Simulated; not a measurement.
# The substitutional impurity Cl_C in CaC2 (C2/c) at charge −1

Wanted: the geometry of Cl_C at charge −1 in CaC2 (C2/c), and the states that it brings. We take a cell of 48 host atoms with 1 C taken out and 1 Cl put in.

Main program and level: unnamed code; plane-wave PAW DFT, PBEsol, LDA and r2SCAN; relaxation and single points of a defect supercell at fixed charge in a uniform background.

## Step 1: Starting point

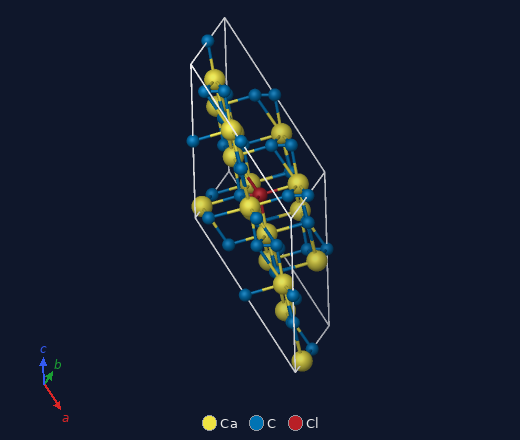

The starting structure, seen slightly off an axis (calcium yellow, carbon blue, chlorine red). Some periodic images of atoms are drawn too.

The cell holds 48 atoms: 16 Ca, 31 C and 1 Cl. Its edges and angles: a = 11.777 Å, b = 9.273 Å, c = 11.777 Å, α = 104.5°, β = 139.4°, γ = 93.2°. It derives from CaC2 (space group C2/c). Nearest the centre at fractional (0.461, 0.673, 0.573): Cl20 at 0.00 Å, C44 at 1.26 Å, Ca8 at 2.54 Å, Ca6 at 2.61 Å, Ca4 at 2.74 Å, Ca11 at 2.81 Å, Ca10 at 3.07 Å, C48 at 3.30 Å. The cell carries charge −1.

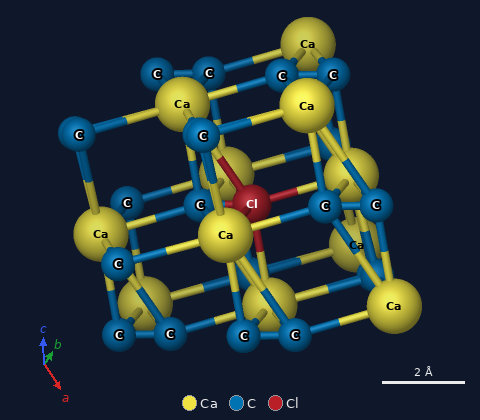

The atoms within 5 Å of the centre.

Known beforehand: the electronic dielectric constant, principal values (3.78, 4.25, 4.30), and the static one, principal values (8.72, 9.07, 9.94), computed on the host (DFPT, PBEsol).

The cell's shortest repeat is 8.2 Å.

## Step 2: Relaxing the atoms, PBEsol

Each atom starts 0.08 Å or so off its site in a random direction. Forces are taken at the zone centre alone. The cell holds 1 electron more than the neutral one, with a uniform background that keeps it neutral on the whole.

A first try with fixed occupations did not converge (100 cycles in all, 22 s). This run has a Fermi–Dirac width of 0.01 eV.

Contents of qm1.relax_smeared/input.yaml:

```yaml
crystal:
  lattice:
    - [-8.61654781, 4.08413079, 6.91167668]
    - [4.42274281, -4.08413079, 7.05344166]
    - [8.61654781, 4.08413079, -6.91167668]
  atoms:
    - { symbol: Ca, position: [0.03900783, 0.125, 0.41400783] }
    - { symbol: Ca, position: [0.03900783, 0.625, 0.91400783] }
    - { symbol: Ca, position: [0.28900783, 0.375, 0.91400783] }
    - { symbol: Ca, position: [0.28900783, 0.875, 0.41400783] }
    - { symbol: Ca, position: [0.53900783, 0.125, 0.91400783] }
    - { symbol: Ca, position: [0.53900783, 0.625, 0.41400783] }
    - { symbol: Ca, position: [0.78900783, 0.375, 0.41400783] }
    - { symbol: Ca, position: [0.78900783, 0.875, 0.91400783] }
    - { symbol: Ca, position: [0.21099217, 0.125, 0.08599217] }
    - { symbol: Ca, position: [0.21099217, 0.625, 0.58599217] }
    - { symbol: Ca, position: [0.46099217, 0.375, 0.58599217] }
    - { symbol: Ca, position: [0.46099217, 0.875, 0.08599217] }
    - { symbol: Ca, position: [0.71099217, 0.125, 0.58599217] }
    - { symbol: Ca, position: [0.71099217, 0.625, 0.08599217] }
    - { symbol: Ca, position: [0.96099217, 0.375, 0.08599217] }
    - { symbol: Ca, position: [0.96099217, 0.875, 0.58599217] }
    - { symbol: C, position: [0.21053537, 0.42292392, 0.07269635] }
    - { symbol: C, position: [0.21053537, 0.92292392, 0.57269635] }
    - { symbol: C, position: [0.46053537, 0.17292392, 0.07269635] }
    - { symbol: C, position: [0.46053537, 0.67292392, 0.57269635] }
    - { symbol: C, position: [0.71053537, 0.42292392, 0.57269635] }
    - { symbol: C, position: [0.71053537, 0.92292392, 0.07269635] }
    - { symbol: C, position: [0.96053537, 0.17292392, 0.57269635] }
    - { symbol: C, position: [0.96053537, 0.67292392, 0.07269635] }
    - { symbol: C, position: [0.14977243, 0.07707608, 0.28761145] }
    - { symbol: C, position: [0.14977243, 0.57707608, 0.78761145] }
    - { symbol: C, position: [0.39977243, 0.32707608, 0.78761145] }
    - { symbol: C, position: [0.39977243, 0.82707608, 0.28761145] }
    - { symbol: C, position: [0.64977243, 0.07707608, 0.78761145] }
    - { symbol: C, position: [0.64977243, 0.57707608, 0.28761145] }
    - { symbol: C, position: [0.89977243, 0.32707608, 0.28761145] }
    - { symbol: C, position: [0.89977243, 0.82707608, 0.78761145] }
    - { symbol: C, position: [0.10022757, 0.17292392, 0.21238855] }
    - { symbol: C, position: [0.10022757, 0.67292392, 0.71238855] }
    - { symbol: C, position: [0.35022757, 0.42292392, 0.71238855] }
    - { symbol: C, position: [0.35022757, 0.92292392, 0.21238855] }
    - { symbol: C, position: [0.60022757, 0.17292392, 0.71238855] }
    - { symbol: C, position: [0.60022757, 0.67292392, 0.21238855] }
    - { symbol: C, position: [0.85022757, 0.42292392, 0.21238855] }
    - { symbol: C, position: [0.85022757, 0.92292392, 0.71238855] }
    - { symbol: C, position: [0.03946463, 0.32707608, 0.92730365] }
    - { symbol: C, position: [0.03946463, 0.82707608, 0.42730365] }
    - { symbol: C, position: [0.28946463, 0.07707608, 0.92730365] }
    - { symbol: C, position: [0.28946463, 0.57707608, 0.42730365] }
    - { symbol: C, position: [0.53946463, 0.32707608, 0.42730365] }
    - { symbol: C, position: [0.53946463, 0.82707608, 0.92730365] }
    - { symbol: C, position: [0.78946463, 0.07707608, 0.42730365] }
    - { symbol: C, position: [0.78946463, 0.57707608, 0.92730365] }
  supercell: [1, 1, 1]
  defects: [{ substitution: { at: 19, symbol: Cl } }]
total_charge: -1
basis:
  ecutwfc: 420
  xc_grid: 2
hamiltonian:
  xc: pbesol
kpoints:
  mp_grid: { grid: [1, 1, 1] }
scf:
  occupations: { method: fermi_dirac, width: 0.01 }
  max_iter: 100
output:
  forces: true
  charged_corrections:
    epsilon: [[3.83, 0.0, 0.14], [0.0, 4.3, 0.0], [0.14, 0.0, 4.2]]
    static_epsilon: [[9.28, 0.0, -0.37], [0.0, 8.72, 0.0], [-0.37, 0.0, 9.73]]
relax:
  f_tol: 0.02
  max_steps: 80
  random_displacement: { amplitude: 0.08, seed: 5046 }
checkpoint:
  write: "../qm1.relax_smeared.run"
  compress: false
  write_wavefunctions: true
  write_every: 100000
```

Command:

```bash
> dft run input.yaml --threads 2 --pin off --max-ram 3768MiB --backend cpu --events-out ev --progress --plain --runs-dir out
```

Numbers of over 12 decimals in the logs are rounded to 6 here.

The log of the run:

```text
[... repeated set-up lines and file paths are left out, and long positions are rounded to six places ...]
Engine: dft, x86_64-unknown-linux-gnu
Pseudopotentials: kind: paw
Pseudopotential: Ca, paw, valence charge 10, recommended cutoff 420 eV (normal), Ca.paw
Pseudopotential: C, paw, valence charge 4, recommended cutoff 420 eV (normal), C.paw
Pseudopotential: Cl, paw, valence charge 7, recommended cutoff 420 eV (normal), Cl.paw
Functional definition: PBEsol
  exchange = pbesol_x
  correlation = pbesol_c
Crystal: 48 atoms, lattice volume = 746.129 Å³
Basis set: ecut = 420 eV, 14601 PW (Γ), exchange–correlation on 160×128×160 points (8 copies of the dense FFT grid, shifted against one another)
Bands: 194, of which v1, the nominal top of the filled ones, is band 146 counted from 1 (145 counted from 0)
Symmetry: 1 space group operations
k-points: 1
Non-local potential: Ca, projectors of the file, l = 0: 3, l = 1: 2, l = 2: 2
Non-local potential: C, projectors of the file, l = 0: 2, l = 1: 2, l = 2: 1
Non-local potential: Cl, projectors of the file, l = 0: 2, l = 1: 2, l = 2: 2
PAW form: soft (Blöchl's): semilocal exchange-correlation on the pseudo side does not see the compensation charge
PAW frozen core: Ca, regenerated for the run's functional, and the local potential with it (the file was generated under x = pbe(κ = 0.804, μ = 0.219515), c = pbe(β = 0.066725))
PAW frozen core: C, regenerated for the run's functional, and the local potential with it (the file was generated under x = pbe(κ = 0.804, μ = 0.219515), c = pbe(β = 0.066725))
PAW frozen core: Cl, regenerated for the run's functional, and the local potential with it (the file was generated under x = pbe(κ = 0.804, μ = 0.219515), c = pbe(β = 0.066725))
PAW one-centre angular grid: Ca, 110 points (default); XC on 64 Gauss nodes
PAW one-centre angular grid: C, 110 points (default); XC on 64 Gauss nodes
PAW one-centre angular grid: Cl, 110 points (default); XC on 64 Gauss nodes
Initial density: superposition of atomic densities (neutral atoms scaled as one to the charged cell's electrons: chi_scale 0, normalization atom), corrected by the library's trained network
Initial wavefunctions: pseudopotential atomic-orbital guess
Functional: x = pbesol(κ = 0.804, μ = 0.123457), c = pbesol(β = 0.046)
SCF iter   1: F=—  HF=-37388.073114 eV  |F-HF|=—  |Δ(HF+E_count)|=         —  Δρ=1.38e-2  dr2=3.20e0  ethr=1.77e-3  ⟨swp⟩=7.0  Hψ=915  notcnv=0  defer=23
preconditioner: auto → Resta (q_TF=auto, 2.333 Å⁻¹)  ε∞=3.2  [insulator: Δε(μ)=0.568 eV  Ē_g=14.718 eV  σ=0.010 eV  W_gap=1.00  n_scr=162 (ndim 8)  ℏωp=21.8 eV  f_vac=0.000  D(μ)=0.00/eV (n_scr^D=0)  ε∞_Penn≈3.2]
SCF iter   2: F=—  HF=-37387.453020 eV  |F-HF|=—  |Δ(HF+E_count)|=   6.20e-1  Δρ=6.37e-3  dr2=7.43e-1  ethr=1.10e-3  ⟨swp⟩=2.0  Hψ=296  notcnv=0  defer=42
SCF iter   3: F=—  HF=-37387.453844 eV  |F-HF|=—  |Δ(HF+E_count)|=   8.24e-4  Δρ=5.64e-3  dr2=5.54e-1  ethr=2.55e-4  ⟨swp⟩=1.0  Hψ=224  notcnv=0  defer=42
SCF iter   4: F=—  HF=-37387.539057 eV  |F-HF|=—  |Δ(HF+E_count)|=   8.52e-2  Δρ=1.65e-2  dr2=6.88e0  ethr=1.90e-4  ⟨swp⟩=2.0  Hψ=224  notcnv=0  defer=42  recentre
SCF iter   5: F=—  HF=-37387.407570 eV  |F-HF|=—  |Δ(HF+E_count)|=   1.31e-1  Δρ=3.52e-3  dr2=2.45e-1  ethr=1.90e-4  ⟨swp⟩=1.0  Hψ=224  notcnv=0  defer=42
SCF iter   6: F=—  HF=-37387.399961 eV  |F-HF|=—  |Δ(HF+E_count)|=   7.61e-3  Δρ=1.70e-3  dr2=7.35e-2  ethr=8.41e-5  ⟨swp⟩=1.0  Hψ=152  notcnv=0  defer=42
SCF iter   7: F=—  HF=-37387.398504 eV  |F-HF|=—  |Δ(HF+E_count)|=   1.46e-3  Δρ=8.56e-4  dr2=1.52e-2  ethr=2.52e-5  ⟨swp⟩=1.0  Hψ=152  notcnv=0  defer=42
SCF iter   8: F=—  HF=-37387.398365 eV  |F-HF|=—  |Δ(HF+E_count)|=   1.39e-4  Δρ=5.57e-4  dr2=7.78e-3  ethr=5.20e-6  ⟨swp⟩=1.0  Hψ=152  notcnv=0  defer=42
SCF iter   9: F=—  HF=-37387.398089 eV  |F-HF|=—  |Δ(HF+E_count)|=   2.76e-4  Δρ=6.17e-5  dr2=5.33e-5  ethr=2.67e-6  ⟨swp⟩=1.0  Hψ=152  notcnv=0  defer=42
SCF iter  10: F=—  HF=-37387.398073 eV  |F-HF|=—  |Δ(HF+E_count)|=   1.51e-5  Δρ=2.72e-5  dr2=1.44e-5  ethr=1.83e-8  ⟨swp⟩=2.0  Hψ=282  notcnv=0  defer=42
SCF iter  11: F=-37387.398066 eV  HF=-37387.398073 eV  |F-HF|=6.86e-6  |Δ(HF+E_count)|=   4.72e-7  Δρ=1.80e-5  dr2=7.56e-6  ethr=3.42e-9  ⟨swp⟩=3.0  Hψ=475  notcnv=0
SCF 1 converged in 11 iterations: F = -37387.398066 eV  dr2 = 7.56e-6
  greatest PAW one-centre occupation: 0.996 electrons in one spin orbital (limit 2), on the Ca atom at site 15 (counted from 0), in its partial waves of l = 0
relax step   1: F+E_penalty+E_count = -37387.39806617 eV  Δ(F+E_penalty+E_count) = +0.000e0 eV  max|allowed force component| = 2.928e1 eV/Å  Δτ_max = 0.0000 Å  (11 SCF iters, dr2 threshold 1.00e-5 eV, accepted)
[... the SCF cycles and remarks between the steps are left out from here to the last step ...]
relax step   2: F+E_penalty+E_count = -37394.94390093 eV  Δ(F+E_penalty+E_count) = -7.546e0 eV  max|allowed force component| = 1.115e1 eV/Å  Δτ_max = 0.1947 Å  (10 SCF iters, dr2 threshold 1.00e-4 eV, accepted)
relax step   3: F+E_penalty+E_count = -37396.63988089 eV  Δ(F+E_penalty+E_count) = -1.696e0 eV  max|allowed force component| = 3.785e0 eV/Å  Δτ_max = 0.1950 Å  (7 SCF iters, dr2 threshold 1.00e-4 eV, accepted)
relax step   4: F+E_penalty+E_count = -37397.03148191 eV  Δ(F+E_penalty+E_count) = -3.916e-1 eV  max|allowed force component| = 1.029e0 eV/Å  Δτ_max = 0.1811 Å  (6 SCF iters, dr2 threshold 1.00e-4 eV, accepted)
relax step   5: F+E_penalty+E_count = -37397.11376027 eV  Δ(F+E_penalty+E_count) = -8.228e-2 eV  max|allowed force component| = 5.581e-1 eV/Å  Δτ_max = 0.2000 Å  (6 SCF iters, dr2 threshold 7.84e-5 eV, accepted)
relax step   6: F+E_penalty+E_count = -37397.20696155 eV  Δ(F+E_penalty+E_count) = -9.320e-2 eV  max|allowed force component| = 2.737e-1 eV/Å  Δτ_max = 0.2000 Å  (6 SCF iters, dr2 threshold 2.30e-5 eV, accepted)
relax step   7: F+E_penalty+E_count = -37397.21082073 eV  Δ(F+E_penalty+E_count) = -3.859e-3 eV  max|allowed force component| = 3.165e-1 eV/Å  Δτ_max = 0.2000 Å  (6 SCF iters, dr2 threshold 1.80e-5 eV, accepted)
relax step   8: F+E_penalty+E_count = -37397.24333039 eV  Δ(F+E_penalty+E_count) = -3.251e-2 eV  max|allowed force component| = 1.570e-1 eV/Å  Δτ_max = 0.0772 Å  (6 SCF iters, dr2 threshold 2.41e-5 eV, accepted)
relax step   9: F+E_penalty+E_count = -37397.24537200 eV  Δ(F+E_penalty+E_count) = -2.042e-3 eV  max|allowed force component| = 2.823e-2 eV/Å  Δτ_max = 0.0120 Å  (6 SCF iters, dr2 threshold 6.06e-6 eV, accepted)
relax step  10: F+E_penalty+E_count = -37397.24452640 eV  Δ(F+E_penalty+E_count) = +8.456e-4 eV  max|allowed force component| = 6.950e-2 eV/Å  Δτ_max = 0.0284 Å  (6 SCF iters, rejected (line search))
SCF iter   1: F=—  HF=-37397.248596 eV  |F-HF|=—  |Δ(HF+E_count)|=         —  Δρ=1.08e-3  dr2=9.90e-3  ethr=3.44e-5  ⟨swp⟩=6.0  Hψ=485  notcnv=0  defer=42
SCF iter   2: F=—  HF=-37397.246339 eV  |F-HF|=—  |Δ(HF+E_count)|=   2.26e-3  Δρ=4.96e-4  dr2=1.32e-3  ethr=3.39e-6  ⟨swp⟩=2.0  Hψ=296  notcnv=0  defer=42
SCF iter   3: F=—  HF=-37397.246002 eV  |F-HF|=—  |Δ(HF+E_count)|=   3.37e-4  Δρ=1.06e-4  dr2=5.43e-5  ethr=4.51e-7  ⟨swp⟩=2.0  Hψ=234  notcnv=0  defer=42
SCF iter   4: F=—  HF=-37397.245855 eV  |F-HF|=—  |Δ(HF+E_count)|=   1.47e-4  Δρ=1.67e-5  dr2=1.83e-6  ethr=1.86e-8  ⟨swp⟩=2.0  Hψ=282  notcnv=0  defer=42
SCF iter   5: F=—  HF=-37397.245855 eV  |F-HF|=—  |Δ(HF+E_count)|=   3.81e-7  Δρ=4.01e-6  dr2=1.25e-7  ethr=6.27e-10  ⟨swp⟩=2.0  Hψ=237  notcnv=0  defer=42
SCF iter   6: F=-37397.245855 eV  HF=-37397.245855 eV  |F-HF|=1.82e-10  |Δ(HF+E_count)|=   3.58e-8  Δρ=9.31e-7  dr2=6.98e-9  ethr=3.42e-11  ⟨swp⟩=4.0  Hψ=541  notcnv=0
SCF 11 converged in 6 iterations: F = -37397.245855 eV  dr2 = 6.98e-9
relax step  11: F+E_penalty+E_count = -37397.24585542 eV  Δ(F+E_penalty+E_count) = -4.834e-4 eV  max|allowed force component| = 9.299e-3 eV/Å  Δτ_max = 0.0099 Å  (6 SCF iters, accepted)
NSCF: frozen V_eff on 1 k-points
the band table was solved once a step of the walk had ended and its energy, with any forces and stress, was formed, with the checks that follow a solve (899 applications of the Hamiltonian). They found nothing against the state; [...]
SCF converged after 6 iterations
Free energy (F): -37397.245855 eV
Harris-Foulkes:  -37397.245855 eV  (|F-HF|=1.82e-10)
Internal energy: -37397.245855 eV  (E = F + TS)
E sigma→0 (E₀):  -37397.245855 eV
Fermi energy:    6.586332 eV
--- Per-component energies (eV) ---
  E_band       = -2313.255059
  E_kinetic    = 7299.116895
  E_local      = -15127.820026  (includes V_loc(G=0)·N_el)
  E_nonlocal   = 1936.130030
  E_hartree    = 4735.882555
  E_xc         = -3742.930224
  E_vxc        = -4664.115662  (∫ρ·V_xc dr)
  E_paw        = -16973.991336  (= ΣΔE_a)
  E_vpaw       = -1228.331489  (= ΣTr[D̂ρ^β])
  E_aug_tail   = 0.000214  (compensation charges beyond the density's cutoff)
  E_ewald      = -15526.267219
  E_core_change = 2.633257  (= ΣΔE_core)
  E_smearing   = -0.000000  (= −TS)
  E_closure    = -0.000000  (closes the sum)
  E_deformation_potential = -14.669685  (in the stress; not in F)
  Σ components = -37397.245855   (vs F -37397.245855, Δ=0.00e0)
--- Forces (eV/Å), atoms counted from 1 ---
  atom   1  Ca     0.00166626    -0.00103551    -0.00052332
  atom   2  Ca    -0.00001451    -0.00037254     0.00123254
  [... 1 atom left out ...]
  atom   4  Ca    -0.00023200     0.00111719     0.00063626
  [... 1 atom left out ...]
  atom   6  Ca     0.00190074     0.00000083    -0.00010295
  [... 1 atom left out ...]
  atom   8  Ca     0.00139396     0.00029250    -0.00099192
  [... 1 atom left out ...]
  atom  10  Ca     0.00034432     0.00171059     0.00325392
  atom  11  Ca     0.00030858     0.00002758     0.00012133
  [... 8 atoms left out ...]
  atom  20  Cl     0.00388996     0.00718630     0.00202416
  [... 8 atoms left out ...]
  atom  29  C      0.00196472    -0.00168633     0.00065542
  [... 14 atoms left out ...]
  atom  44  C     -0.00214229    -0.00929884    -0.00634856
  [... 1 atom left out ...]
  atom  46  C     -0.00038545     0.00069027     0.00032952
  [... 1 atom left out ...]
  atom  48  C     -0.00053113     0.00144440     0.00083717
  max |Σ_I F_I| component: 5.92e-5 eV/Å
--- Charged-cell corrections in eV (Makov–Payne, q = -1.000 e, ε = [[9.280, 0.000, -0.370], [0.000, 8.720, 0.000], [-0.370, 0.000, 9.730]]) ---
  F (periodic)     = -37397.245855  (uncorrected; the corrections below are reported, never added to it)
  E_corr1          = +0.240579  (monopole, q²α_M/2ε̄L, of the cell on which ε is isotropic)
  F Makov-Payne    = -37397.005277  (F + E_corr1; no measured alignment; for a localised charge, not one spread in a band: unchecked)
  no potential alignment in this run, which stands beside a crystal: run the host's input off dft write-host-input, and read the two finished runs by dft place-levels (neither reads a slab, a wire or a sheet, whose cell leaves a vacuum)
--- Band table (eV) ---
  k-point 0: bands = ["-33.5217", "-33.4972", "-33.4735", "-33.4585", [... 186 left out ...] "11.4914", "11.5201", "11.6036", "11.6104"]
--- Relaxed structure (11 steps of the walk, 10 accepted, 0 SCFs on fresh bases) ---
  F+E_penalty+E_count = -37397.24585542 eV   max|allowed force component| = 9.299e-3 eV/Å
  atoms:
    - { symbol: Ca, position: [0.046848, 0.130581, 0.420780] }
    - { symbol: Ca, position: [0.034763, 0.621730, 0.915688] }
    [... 1 atom left out ...]
    - { symbol: Ca, position: [0.291216, 0.874380, 0.417823] }
    [... 1 atom left out ...]
    - { symbol: Ca, position: [0.510912, 0.610153, 0.397408] }
    [... 1 atom left out ...]
    - { symbol: Ca, position: [0.838055, 0.901744, 0.961746] }
    [... 1 atom left out ...]
    - { symbol: Ca, position: [0.209350, 0.624927, 0.572405] }
    - { symbol: Ca, position: [0.467551, 0.369365, 0.589073] }
    [... 8 atoms left out ...]
    - { symbol: Cl, position: [0.499985, 0.686158, 0.630895] }
    [... 8 atoms left out ...]
    - { symbol: C, position: [0.666655, 0.077673, 0.800055] }
    [... 14 atoms left out ...]
    - { symbol: C, position: [0.267795, 0.567483, 0.385207] }
    [... 1 atom left out ...]
    - { symbol: C, position: [0.544514, 0.835890, 0.933460] }
    [... 1 atom left out ...]
    - { symbol: C, position: [0.796365, 0.574332, 0.926706] }
```

It took 45 s on 2 threads of Intel Xeon Platinum 8488C (Sapphire Rapids), shared host; peak memory 0.9 GiB; 85 s of CPU time.

The steps of the relaxation:

| step | energy less that of the first step (eV) | largest force component (eV/Å) |
| --- | --- | --- |
| 1 | 0.0000 | 29.2827 |
| 2 | -7.5458 | 11.1541 |
| 3 | -9.2418 | 3.7849 |
| 4 | -9.6334 | 1.0293 |
| 5 | -9.7157 | 0.5581 |
| 6 | -9.8089 | 0.2737 |
| 7 | -9.8128 | 0.3165 |
| 8 | -9.8453 | 0.1570 |
| 9 | -9.8473 | 0.0282 |
| 10 | -9.8465 | 0.0695 |
| 11 | -9.8478 | 0.0093 |

Relaxation step 10 was tried and not accepted.

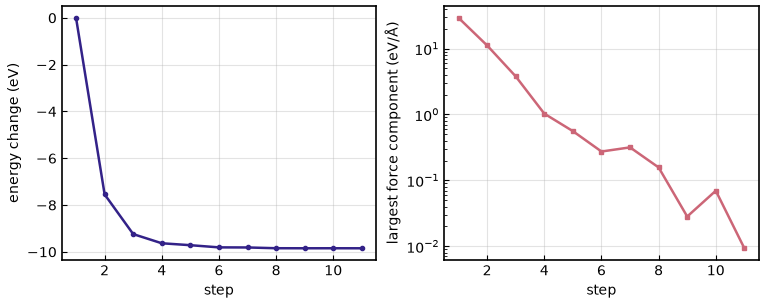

Energy and largest force along the relaxation.

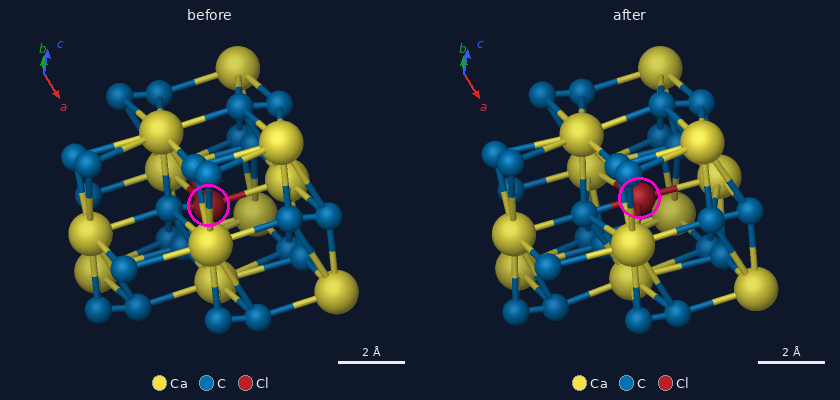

Before and after: the atoms that start within 5 Å of the centre. Cl20, which moves most, is ringed if it is among them.

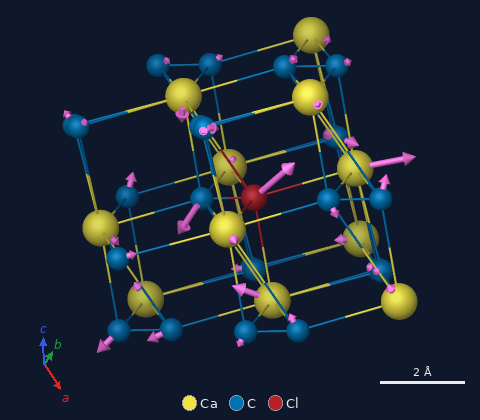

Displacements in the relaxation from the typed sites near the centre, exaggerated, the mean shift taken out; the longest in the cell stands for 0.41 Å.

The atoms that moved most (Å, from the sites as typed, ahead of the random displacement, the mean shift of all atoms taken out):

| atom | dx | dy | dz | length |
| --- | --- | --- | --- | --- |
| Cl20 | 0.224 | 0.346 | -0.041 | 0.414 |
| Ca8 | 0.111 | 0.288 | 0.193 | 0.364 |
| C44 | -0.215 | -0.220 | 0.069 | 0.315 |
| Ca6 | 0.037 | -0.120 | -0.189 | 0.227 |
| C41 | -0.131 | -0.107 | -0.034 | 0.173 |
| C25 | 0.026 | 0.116 | 0.080 | 0.143 |
| Ca10 | -0.100 | -0.060 | 0.077 | 0.140 |
| C17 | -0.069 | -0.102 | -0.055 | 0.135 |

The largest force component ends at 0.0093 eV/Å, within the tolerance of 0.02 eV/Å. The energy fell by 9.85 eV, counted from the randomly displaced start.

Neighbours of Cl20 at the end:

| atom | distance (Å) |
| --- | --- |
| C44 | 1.765 |
| Ca8 | 2.586 |
| Ca6 | 2.766 |
| Ca11 | 2.808 |
| Ca10 | 2.919 |
| Ca4 | 2.947 |
| C48 | 3.022 |
| C46 | 3.083 |

(Continued in part 2 of 2.)

[Logs are printed without paths, hosts, clocks, repeated set-up lines and the standing remarks that a program may print on its own settings, such as how far it seeks lower states.]

[Hosts, paths, dates, database ids (printed as entryN), source tags and the programs' standing remarks are cut or masked in the printed files.]

[A defect's name tells the site on which it was built; relaxed atoms can leave that site.]

[For some hosts the program warned that the k-mesh of the response run may be too coarse for force constants and the static dielectric constant; such warnings are not shown here.]
